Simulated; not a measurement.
# CdSe: electron bands

Cadmoselite (CdSe) (space group P6₃mc, No. 186), a = 4.300 Å and c = 7.020 Å. These bands were taken from an r²SCAN calculation with spin–orbit coupling by the program (a plane-wave cutoff of 500 eV and 9 × 9 × 6 k-points). Dots are the computed points. Zero is the top of the valence band.

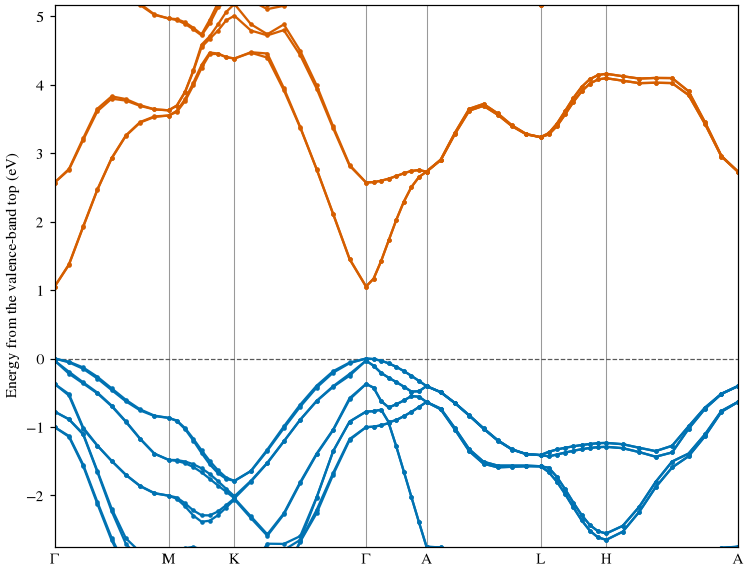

Both band edges lie at Γ on this path. The gap is 1.05 eV and direct on this path, to within 0.01 eV.

| point | highest filled (eV) | lowest empty (eV) | difference (eV) |
| --- | --- | --- | --- |
| Γ | 0.00 | 1.05 | 1.05 |
| M | −0.87 | 3.55 | 4.42 |
| K | −1.79 | 4.38 | 6.17 |
| A | −0.40 | 2.73 | 3.13 |
| L | −1.41 | 3.24 | 4.65 |
| H | −1.23 | 4.10 | 5.33 |

What the underlying runs cost (r2SCAN, spin-orbit, CdSe, 4 atoms, k-mesh 9×9×6, cutoff 500 eV), all on 4 threads of Arm Neoverse V2, shared host:

| run | dense mesh | wall time |
| --- | --- | --- |
| SCF | – | 78 s |
| SCF, dense-mesh levels and bands, from a saved state | 12×12×6 | 2.9 min |
